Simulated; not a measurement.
**SbAs (Stibarsen): how the settings move a single-point run**

How sensitive is a single-point run of SbAs (Stibarsen) to its settings? A reference run comes first, then two runs with altered input.

Method: reference: DFT, HSE06, plane waves, PAW.

4 further runs of the same task are left out: 1 for a known fault of the program, 3 that didn't finish.

## Step 1: The system as given

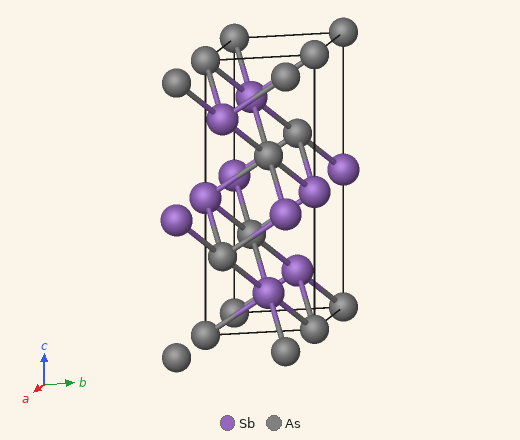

Start, viewed slightly off an axis; antimony purple, arsenic grey. 2×1×1 cells are drawn. Atoms on the faces are drawn again on the opposite ones. The cell drawn here is the conventional one.

As a file:

```cif
data_structure
_symmetry_space_group_name_H-M 'R-3m:H'
_symmetry_Int_Tables_number 166
_cell_length_a 4.0862
_cell_length_b 4.0862
_cell_length_c 10.1499
_cell_angle_alpha 90.000
_cell_angle_beta 90.000
_cell_angle_gamma 120.000
_cell_volume 146.77
loop_
_atom_site_label
_atom_site_type_symbol
_atom_site_symmetry_multiplicity
_atom_site_Wyckoff_symbol
_atom_site_fract_x
_atom_site_fract_y
_atom_site_fract_z
_atom_site_occupancy
Sb1 Sb 3 b 0.66667 0.33333 0.83333 1
As1 As 3 a 0.00000 0.00000 0.00000 1
```

## Step 2: Baseline

File input.yaml:

```yaml
crystal:
  lattice:
    - [2.0430915074, 1.1795794318, 3.3833100908]
    - [-2.0430915074, 1.1795794318, 3.3833100908]
    - [0.0, -2.3591588635, 3.3833100909]
  atoms:
    - { symbol: Sb, position: [0.5, 0.5, 0.5] }
    - { symbol: As, position: [0.0, 0.0, 0.0] }
kpoints:
  mp_grid: { grid: [4, 4, 4] }
hamiltonian:
  xc: hse06
scf:
  occupations: { method: fermi_dirac, width: 0.02 }
  n_extra_bands: 4
output:
  forces: true
  stress: true
  eigenvalues: true
```

Launch:

```console
$ dft run input.yaml --threads 4 --pin off --max-ram 3686MiB --backend cpu --events-out ev --progress --plain --runs-dir out
```

Standard output, cut to the lines that bear on the results:

```text
Warning: output.stress: scf.convergence.dr2_threshold = 1e-7 eV (the SCF's general default) is looser than the 2e-10 eV advised for a printed stress (1e-10 eV for each atom of the cell: 2). What an SCF threshold leaves in a stress goes as its square root, and in the free energy as the [...]
Warning: output.stress: scf.exx.energy_threshold = 1e-6 eV is looser than the 2e-8 eV advised for a stress under a hybrid functional (1e-8 eV for each atom of the cell: 2). Every SCF of the exchange loop can meet its threshold on dr2 while the loop round them stops early: no threshold on [...]
Warning: RAYON_NUM_THREADS=4 ignored (pool sized by the plan → 4); use --threads N
scf.n_extra_bands = 4 over 15 filled bands (N_el = 30.0): the run solves 19 bands
[...]
Pseudopotentials: kind: paw
Pseudopotential: Sb, paw, valence charge 15, recommended cutoff 420 eV (normal), Sb.paw
Pseudopotential: As, paw, valence charge 15, recommended cutoff 420 eV (normal), As.paw
Functional definition: HSE06
[...]
Crystal: 2 atoms, lattice volume = 48.922 Å³
Basis set: ecut = 420 eV, 941 PW (Γ), exchange–correlation on 60×60×60 points (8 copies of the dense FFT grid, shifted against one another)
Bands: 19, of which v1, the nominal top of the filled ones, is band 15 counted from 1 (14 counted from 0)
Symmetry: 12 space group operations
Space group: R-3m (ITA 166), of the structure as read, at distance tolerance 3.7e-5 Å
k-points: 13 of 64
[...]
SCF iter   1: F=—  HF=-11340.564400 eV  |F-HF|=—  |Δ(HF+E_count)|=         —  Δρ=3.89e-3  dr2=1.53e-2  ethr=1.77e-3  ⟨swp⟩=7.5  Hψ=979  notcnv=0
[...]
Frozen-core exchange: fock
[...]
SCF 2 stopped early in 5 iterations: F = -11345.819319 eV  dr2 = 1.59e-6
hybrid outer 1: dexx = +5.402e-3 eV, tail = 6.23e-5 eV
[...]
Frozen-core exchange: fock
[...]
SCF iter   5: F=-11345.819360 eV  HF=-11345.819360 eV  |F-HF|=5.37e-10  |Δ(HF+E_count)|=   4.88e-9  Δρ=9.45e-7  dr2=4.15e-10  ethr=4.36e-11  ⟨swp⟩=3.2  Hψ=513  notcnv=0
[...]
hybrid outer 2: dexx = +3.658e-7 eV, tail = 1.82e-8 eV, Δε = 2.16e-3 eV (about 7.34e-5 eV left of the loop's levels)
hybrid SCF converged: 2 outer / 10 inner (+7 warm-up), last move |dexx| = 3.66e-7 eV, tail = 1.82e-8 eV
Stability not checked: this state was not tested for a lower state beside it, because the functional holds exact exchange (a hybrid, or Hartree-Fock), whose exchange loop this test does not read (fock_operator; see scf.lower_state_search)
Free energy (F): -11345.819360 eV
Frozen-core exchange: fock
[...]
E sigma→0 (E₀):  -11345.818642 eV
Entropy (-TS):   -0.001435 eV (-0.718 meV/atom)
Fermi energy:    10.720026 eV
[...]
--- Forces (eV/Å), atoms counted from 1 ---
  atom   1  Sb     0.00000000     0.00000000    -0.00000000
  atom   2  As     0.00000000     0.00000000     0.00000000
[...]
--- Stress (GPa, compression-positive) ---
       -1.810907       0.000000       0.000000
       -0.000000      -1.810907      -0.000000
        0.000000      -0.000000      -2.128911
  P = ⅓ Tr σ = -1.9169 GPa (-19.169 kbar)
--- Band table (eV; the first three rows and the last of 13) ---
  k-point 0: bands = ["-28.8956", "-28.8956", "-28.8893", "-28.8836", "-28.8836", "-21.0599", "-21.0599", "-21.0548", "-21.0440", "-21.0440", "-4.5340", "5.5797", "8.5127", "8.6950", "8.6950", "15.0703", "15.0703", "15.1448", "16.4693"]
[...]
```

Run time: 6.6 s. Hardware: 4 threads of an x86-64 CPU, shared host; peak memory 0.91 GiB.

## Step 3: Changed: xc lc_wpbe

input.yaml: that of step 2 with these lines changed.

```diff
@@ -11,3 +11,3 @@
 hamiltonian:
-  xc: hse06
+  xc: lc_wpbe
 scf:
```

Launch:

```console
$ dft run input.yaml --threads 4 --pin off --max-ram 3686MiB --backend cpu --events-out ev --progress --plain --runs-dir out
```

Standard output, cut to the lines that bear on the results:

```text
Warning: output.stress: scf.convergence.dr2_threshold = 1e-7 eV (the SCF's general default) is looser than the 2e-10 eV advised for a printed stress (1e-10 eV for each atom of the cell: 2). What an SCF threshold leaves in a stress goes as its square root, and in the free energy as the [...]
Warning: output.stress: scf.exx.energy_threshold = 1e-6 eV is looser than the 2e-8 eV advised for a stress under a hybrid functional (1e-8 eV for each atom of the cell: 2). Every SCF of the exchange loop can meet its threshold on dr2 while the loop round them stops early: no threshold on [...]
Warning: RAYON_NUM_THREADS=4 ignored (pool sized by the plan → 4); use --threads N
scf.n_extra_bands = 4 over 15 filled bands (N_el = 30.0): the run solves 19 bands
[...]
Pseudopotentials: kind: paw
Pseudopotential: Sb, paw, valence charge 15, recommended cutoff 420 eV (normal), Sb.paw
Pseudopotential: As, paw, valence charge 15, recommended cutoff 420 eV (normal), As.paw
Functional definition: LC-wPBE
[...]
Crystal: 2 atoms, lattice volume = 48.922 Å³
Basis set: ecut = 420 eV, 941 PW (Γ), exchange–correlation on 60×60×60 points (8 copies of the dense FFT grid, shifted against one another)
[...]
hybrid outer 4: dexx = +1.461e-8 eV, tail = 1.68e-8 eV, Δε = 1.71e-4 eV (about 1.04e-4 eV left of the loop's levels), ΔF = 5.05e-29 eV/Å (tail inf)
hybrid SCF converged: 4 outer / 29 inner (+7 warm-up), last move |dexx| = 1.46e-8 eV, tail = 1.68e-8 eV
Stability not checked: this state was not tested for a lower state beside it, because the functional holds exact exchange (a hybrid, or Hartree-Fock), whose exchange loop this test does not read (fock_operator; see scf.lower_state_search)
Free energy (F): -11338.184195 eV
Frozen-core exchange: fock
[...]
E sigma→0 (E₀):  -11338.183762 eV
Entropy (-TS):   -0.000866 eV (-0.433 meV/atom)
Fermi energy:    10.542829 eV
[...]
--- Forces (eV/Å), atoms counted from 1 ---
  atom   1  Sb    -0.00000000    -0.00000000     0.00000000
  atom   2  As     0.00000000     0.00000000    -0.00000000
[...]
--- Stress (GPa, compression-positive) ---
       -6.624750       0.000000       0.000000
        0.000000      -6.624750       0.000000
       -0.000000       0.000000      -6.028081
  P = ⅓ Tr σ = -6.4259 GPa (-64.259 kbar)
--- Band table (eV; the first three rows and the last of 13) ---
  k-point 0: bands = ["-30.8692", "-30.8692", "-30.8659", "-30.8567", "-30.8567", "-24.1698", "-24.1698", "-24.1648", "-24.1618", "-24.1618", "-9.1993", "3.0804", "6.0992", "6.3121", "6.3121", "17.5266", "17.5266", "17.6122", "18.6179"]
[...]
```

Wall time 10 s (4 threads of an x86-64 CPU, shared host); peak memory 0.99 GiB.

A change of functional puts the total energy on another scale; the pressure goes from -1.9 to -6.4 GPa. At this fixed cell a lower pressure means that this functional prefers a smaller volume than the reference. Cost: 36 SCF cycles against 17, 10 s against 6.6 s.

## Step 4: Changed: exchange pbe, correlation pbe, coeff 0.5, omega 0.5

input.yaml: that of step 2 with these lines changed.

```diff
@@ -11,3 +11,3 @@
 hamiltonian:
-  xc: hse06
+  xc: { exchange: pbe, correlation: pbe, exx: { coeff: 0.5, omega: 0.5 } }
 scf:
```

Launch:

```console
$ dft run input.yaml --threads 4 --pin off --max-ram 3686MiB --backend cpu --events-out ev --progress --plain --runs-dir out
```

Standard output, cut to the lines that bear on the results:

```text
Warning: output.stress: scf.convergence.dr2_threshold = 1e-7 eV (the SCF's general default) is looser than the 2e-10 eV advised for a printed stress (1e-10 eV for each atom of the cell: 2). What an SCF threshold leaves in a stress goes as its square root, and in the free energy as the [...]
Warning: output.stress: scf.exx.energy_threshold = 1e-6 eV is looser than the 2e-8 eV advised for a stress under a hybrid functional (1e-8 eV for each atom of the cell: 2). Every SCF of the exchange loop can meet its threshold on dr2 while the loop round them stops early: no threshold on [...]
Warning: RAYON_NUM_THREADS=4 ignored (pool sized by the plan → 4); use --threads N
scf.n_extra_bands = 4 over 15 filled bands (N_el = 30.0): the run solves 19 bands
[...]
Pseudopotentials: kind: paw
Pseudopotential: Sb, paw, valence charge 15, recommended cutoff 420 eV (normal), Sb.paw
Pseudopotential: As, paw, valence charge 15, recommended cutoff 420 eV (normal), As.paw
Functional definition: unnamed
[...]
Crystal: 2 atoms, lattice volume = 48.922 Å³
Basis set: ecut = 420 eV, 941 PW (Γ), exchange–correlation on 60×60×60 points (8 copies of the dense FFT grid, shifted against one another)
[...]
hybrid outer 3: dexx = +1.028e-8 eV, tail = 1.34e-8 eV, Δε = 3.23e-4 eV (about 9.39e-5 eV left of the loop's levels), ΔF = 4.21e-30 eV/Å (tail inf)
hybrid SCF converged: 3 outer / 13 inner (+7 warm-up), last move |dexx| = 1.03e-8 eV, tail = 1.34e-8 eV
Stability not checked: this state was not tested for a lower state beside it, because the functional holds exact exchange (a hybrid, or Hartree-Fock), whose exchange loop this test does not read (fock_operator; see scf.lower_state_search)
Free energy (F): -11351.055070 eV
Frozen-core exchange: fock
[...]
E sigma→0 (E₀):  -11351.053727 eV
Entropy (-TS):   -0.002686 eV (-1.343 meV/atom)
Fermi energy:    10.751970 eV
[...]
--- Forces (eV/Å), atoms counted from 1 ---
  atom   1  Sb    -0.00000000     0.00000000    -0.00000000
  atom   2  As    -0.00000000     0.00000000     0.00000000
[...]
--- Stress (GPa, compression-positive) ---
       -2.255491      -0.000000      -0.000000
        0.000000      -2.255491      -0.000000
        0.000000      -0.000000      -2.718788
  P = ⅓ Tr σ = -2.4099 GPa (-24.099 kbar)
--- Band table (eV; the first three rows and the last of 13) ---
  k-point 0: bands = ["-31.6555", "-31.6555", "-31.6452", "-31.6405", "-31.6405", "-22.5905", "-22.5905", "-22.5773", "-22.5680", "-22.5680", "-4.8706", "5.6787", "8.5561", "8.7404", "8.7404", "15.0437", "15.0437", "15.1222", "16.4043"]
[...]
```

Run time: 6.4 s. Hardware: 4 threads of an x86-64 CPU, shared host; peak memory 0.93 GiB.

Total energies don't compare across a change of functional; the pressure goes from -1.9 to -2.4 GPa.

## Step 5: Side by side

| run | ending | energy change | pressure (GPa) | gap (eV) | force (eV/Å) | cycles | time |
| --- | --- | --- | --- | --- | --- | --- | --- |
| reference | converged | - | -1.9 | 0.00 | 0.00 | 17 | 6.6 s |
| 1: xc lc_wpbe | converged | not comparable | -6.4 | 0.00 | 0.00 | 36 | 10 s |
| 2: exchange pbe, correlation pbe, coeff 0.5, omega 0.5 | converged | not comparable | -2.4 | 0.00 | 0.00 | 20 | 6.4 s |

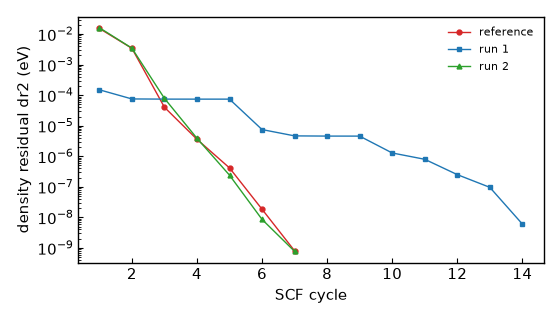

Residual by cycle in the longest SCF loop of each run; runs are numbered as in the table.

**Reading.** The totals of these runs aren't set against each other here.
